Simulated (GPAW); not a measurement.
# FeNi (Tetrataenite): which magnetic order is lowest, part 2 of 2

Does FeNi (Tetrataenite) prefer parallel or opposed moments, or none?

GPAW 26.7.0; PBE; plane waves with GPAW's PAW setups, scalar-relativistic.

So far, largest spin moment in the augmentation sphere (μB): step 2 (run 1 (ferro ++)) 2.69; step 3 (order 2, typed as antiferro q=(0,0,1/2) +-+-) 2.59.

## Step 4: Order 3, typed as antiferro q=(1/2,1/2,1/2) +-+-

Another pattern of signs weighs the neighbour shells otherwise.

The cell is doubled to 4 atoms to hold this order. Its mesh is chosen so that both cells sample the same points.

order3.py

```python
import json
import numpy as np
from ase import Atoms
from ase.parallel import paropen, parprint
from gpaw import GPAW

atoms = Atoms(['Fe', 'Fe', 'Ni', 'Ni'],
    cell=[[5.066, 0.0, 0.0],
         [2.533, 2.533, 0.0],
         [2.533, 0.0, 3.582]],
    scaled_positions=[[0.0, 0.0, 0.0],
         [0.5, 0.0, 0.0],
         [0.75, 0.5, 0.5],
         [0.25, 0.5, 0.5]],
    pbc=True,
    magmoms=[2.8, -2.8, 1.0, -1.0])
atoms.calc = GPAW(mode={'name': 'pw', 'ecut': 550},
    xc='PBE',
    kpts={'size': (5, 10, 10), 'gamma': True},
    occupations={'name': 'fermi-dirac', 'width': 0.05},
    convergence={'density': 1e-05, 'energy': 1e-05},
    maxiter=200,
    symmetry={'tolerance': 1e-4},
    txt='order3.txt')
e = atoms.get_potential_energy(force_consistent=True)
res = {'free_energy': e, 'energy_sigma0': atoms.get_potential_energy(), 'fermi_energy': atoms.calc.get_fermi_level()}
res['moments'] = atoms.get_magnetic_moments().tolist()
res['total'] = atoms.get_magnetic_moment()
parprint('site moments (muB):', np.round(res['moments'], 3))
parprint(f"total moment: {res['total']:.3f} muB")
parprint(f'free energy: {e:.6f} eV')
atoms.calc.write('order3.gpw')
with paropen('results.json', 'w') as f:
    json.dump(res, f)
```

Command:

```console
$ OMP_NUM_THREADS=1 mpirun -n 2 gpaw python order3.py > order3.log
```

The program printed:

```text
UserWarning: Initial realspace grid (28,20,24) inconsistent with symmetries.
UserWarning: Initial realspace grid (28,20,24) inconsistent with symmetries.
UserWarning: Using symmetrized grid: (28,28,28).

UserWarning: Using symmetrized grid: (28,28,28).

site moments (muB): [ 2.536 -2.536  0.    -0.   ]
total moment: 0.000 muB
free energy: -32.534076 eV

--- order3.txt ---
Input parameters:
  mode=PW(ecut=550),
[...]
|         17 |         7.501 |     1.000 |         7.501 |     1.000 |
[...]
|         27 |        11.371 |     0.000 |        11.371 |     0.000 |
|         28 |        16.918 |     0.000 |        16.918 |     0.000 |
|         29 |        16.918 |     0.000 |        16.918 |     0.000 |
|        ... |               |           |               |           |
|         32 |        18.653 |     0.000 |        18.652 |     0.000 |

No gap
No difference between direct/indirect transitions

[key lines of the parts left out:]
Free energy:     -32.534076
Converged in 16 steps
dipole moment: (-37.283739, -12.427910, -17.574723)  # |e|*Ang
Fermi level: 9.293
```

Run time: 3.3 min. Hardware: 2 MPI ranks of Arm Neoverse V2, shared host; peak memory 0.7 GiB.

Spin moment in the augmentation sphere by atom:

```tsv
atom	spin moment in the augmentation sphere (μB)
Fe1	2.54
Fe2	-2.54
Ni3	0.00
Ni4	0.00
```

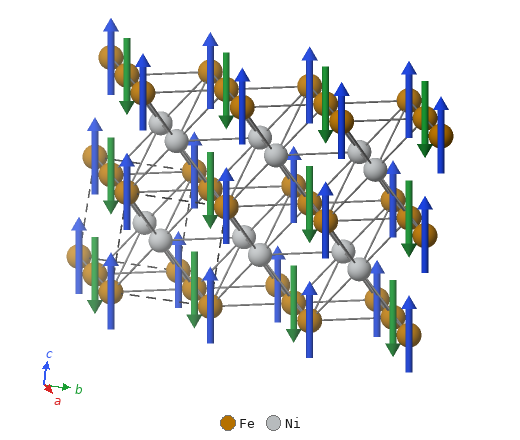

Spin moment in the augmentation sphere as arrows, the longest 2.54 μB. Up and down stand for the sign. Arrows give size and sign along the axis of quantisation, drawn up and down the page. The two directions have two colours. 1×3×2 cells are drawn. Some periodic images of atoms are drawn too.

Numbers from this step:

- magnetization: 0 μB
- final state: antiferromagnetic

The moments seeded on 2 Ni atoms fell under 0.15 μB.

It lies 102 meV a seeded atom over the first start, and its largest moment is 2.54 μB against 2.69 μB.

## Step 5: Start 4: antiferro q=(1/2,1/2,0) +-+-

Reversing part of the moments tests the sign of the couplings between them.

The cell is doubled to 4 atoms to hold this order. Its mesh is chosen so that both cells sample the same points.

order4.py is the script of step 4 with these lines changed:

```diff
@@ -9,7 +9,7 @@
          [2.533, 2.533, 0.0],
-         [2.533, 0.0, 3.582]],
+         [0.0, 0.0, 3.582]],
     scaled_positions=[[0.0, 0.0, 0.0],
          [0.5, 0.0, 0.0],
-         [0.75, 0.5, 0.5],
-         [0.25, 0.5, 0.5]],
+         [0.0, 0.5, 0.5],
+         [0.5, 0.5, 0.5]],
     pbc=True,
@@ -23,3 +23,3 @@
     symmetry={'tolerance': 1e-4},
-    txt='order3.txt')
+    txt='order4.txt')
 e = atoms.get_potential_energy(force_consistent=True)
@@ -31,3 +31,3 @@
 parprint(f'free energy: {e:.6f} eV')
-atoms.calc.write('order3.gpw')
+atoms.calc.write('order4.gpw')
 with paropen('results.json', 'w') as f:
```

Command:

```console
$ OMP_NUM_THREADS=1 mpirun -n 2 gpaw python order4.py > order4.log
```

The program printed:

```text
site moments (muB): [ 2.255 -2.255 -0.     0.   ]
total moment: -0.000 muB
free energy: -32.164325 eV

--- order4.txt ---
Input parameters:
  mode=PW(ecut=550),
  convergence={'density': 1e-05, 'energy': 1e-05},
  kpts=MonkhorstPack(size=(5, 10, 10), gamma=True),
  maxiter=200,
  occupations=Occupations(name='fermi-dirac', width=0.05),
  symmetry=Symmetry(tolerance=0.0001),
  xc=XC(name='PBE')

[...]
|         17 |         8.213 |     1.000 |         8.213 |     1.000 |
[...]
|         27 |        11.377 |     0.000 |        11.377 |     0.000 |
|         28 |        11.386 |     0.000 |        11.386 |     0.000 |
|         29 |        11.386 |     0.000 |        11.386 |     0.000 |
|        ... |               |           |               |           |
|         32 |        18.907 |     0.000 |        18.907 |     0.000 |

No gap
No difference between direct/indirect transitions

[key lines of the parts left out:]
Free energy:     -32.164325
Converged in 22 steps
dipole moment: (-35.217587, -12.412738, -17.553268)  # |e|*Ang
Fermi level: 9.346
```

Run time: 3.8 min. Hardware: 2 MPI ranks; peak memory 0.69 GiB.

Numbers from this step:

| Property | Result |
| --- | --- |
| magnetization | 0 μB |
| final state | antiferromagnetic |
| largest moment | 2.255 μB |

The moments seeded on 2 Ni atoms fell under 0.15 μB.

It lies 194 meV a seeded atom over the first start, and its largest moment is 2.25 μB against 2.69 μB.

## Step 6: Start 5: no spin polarisation

This run holds no moments, which gives a state to set the others against.

nospin.py

```python
import json
import numpy as np
from ase import Atoms
from ase.parallel import paropen, parprint
from gpaw import GPAW

atoms = Atoms(['Fe', 'Ni'],
    cell=[[2.533, 0.0, 0.0],
         [0.0, 2.533, 0.0],
         [0.0, 0.0, 3.582]],
    scaled_positions=[[0.0, 0.0, 0.0],
         [0.5, 0.5, 0.5]],
    pbc=True)
atoms.calc = GPAW(mode={'name': 'pw', 'ecut': 550},
    xc='PBE',
    kpts={'size': (10, 10, 10), 'gamma': True},
    occupations={'name': 'fermi-dirac', 'width': 0.05},
    convergence={'density': 1e-05, 'energy': 1e-05},
    maxiter=200,
    symmetry={'tolerance': 1e-4},
    txt='nospin.txt')
e = atoms.get_potential_energy(force_consistent=True)
res = {'free_energy': e, 'energy_sigma0': atoms.get_potential_energy(), 'fermi_energy': atoms.calc.get_fermi_level()}
parprint(f'free energy: {e:.6f} eV')
atoms.calc.write('nospin.gpw')
with paropen('results.json', 'w') as f:
    json.dump(res, f)
```

Command:

```console
$ OMP_NUM_THREADS=1 mpirun -n 2 gpaw python nospin.py > nospin.log
```

The program printed:

```text
free energy: -15.821723 eV

--- nospin.txt ---
Input parameters:
  mode=PW(ecut=550),
  convergence={'density': 1e-05, 'energy': 1e-05},
  kpts=MonkhorstPack(size=(10, 10, 10), gamma=True),
  maxiter=200,
  occupations=Occupations(name='fermi-dirac', width=0.05),
  symmetry=Symmetry(tolerance=0.0001),
  xc=XC(name='PBE')

Diagonalizing LCAO Hamiltonian
Converting LCAO to pw mode
   .-----.
  /|     |
 * |     |
[...]
|          0 |       -54.890 |     2.000 |
|        ... |               |           |
|          3 |         0.262 |     2.000 |
|          4 |         4.598 |     2.000 |
|          5 |         5.221 |     2.000 |
|          6 |         7.041 |     2.000 |
[...]
|         15 |        18.571 |     0.000 |
|         16 |        23.330 |     0.000 |
|         17 |        23.330 |     0.000 |
|         18 |        28.281 |     0.000 |

No gap
No difference between direct/indirect transitions

[key lines of the parts left out:]
Free energy:     -15.821723
Converged in 13 steps
dipole moment: (-6.216012, -6.216012, -8.790270)  # |e|*Ang
Fermi level: 8.879
```

Run time: 13 s. Hardware: 2 MPI ranks; peak memory 0.39 GiB.

This step gave:

| Quantity | Value |
| --- | --- |
| final state | non-magnetic (no spin polarisation) |

It lies 325 meV a seeded atom over the first start.

## Step 7: Ranking

These are free energies at a smearing of 0.05 eV, so its entropy term is in the differences. They are divided by the number of seeded atoms, so that cells of unlike size compare. Wavevectors q in the names are fractions of the reciprocal vectors of the first run's cell.

Orders:

```tsv
start	final state	typed order kept	energy over the lowest (meV a seeded atom)	largest site moment (μB)	net moment (μB a primitive cell)	mesh matched	CPU time (s)
ferro ++	ferromagnetic	yes	0	2.69	3.344	yes	55.54
antiferro q=(0,0,1/2) +-+-	antiferromagnetic	no	76.51	2.588	0	yes	156.1
antiferro q=(1/2,1/2,1/2) +-+-	antiferromagnetic	no	102	2.536	0	yes	395.1
antiferro q=(1/2,1/2,0) +-+-	antiferromagnetic	no	194.4	2.255	0	yes	452.7
no spin polarisation	non-magnetic	-	324.6	0	0	yes	26.26
```

## Step 8: Outcome

```
lowest state found                 : ferromagnetic (typed ferro ++)
largest site moment                : 2.69 μB
next state                         : antiferromagnetic, 76.5 meV a seeded atom higher
energy gained by spin polarisation : 325 meV a seeded atom
```

The lowest state found is ferromagnetic, reached from the start ferro ++, with moments up to 2.69 μB. The next state costs 77 meV a seeded atom. 3 starts left the typed pattern (a sign turned or a seeded moment died), so such an energy belongs to the state reached, not the one typed. Only 5 starts are shown; other collinear patterns, canted and longer-period orders are not.

[Logs and program files are shortened in this print: banners, set-up blocks, solver, clock and traceback lines can be left out without a mark of their own.]

[Logs are printed without paths, hosts, clocks, repeated set-up lines and the standing remarks that a program may print on its own settings, such as how far it seeks lower states.]

[Hosts, paths, dates, database ids (printed as entryN), source tags and the programs' standing remarks are cut or masked in the printed files.]

[Where a cell is said to come from a database of computed structures, the database is the Materials Project.]
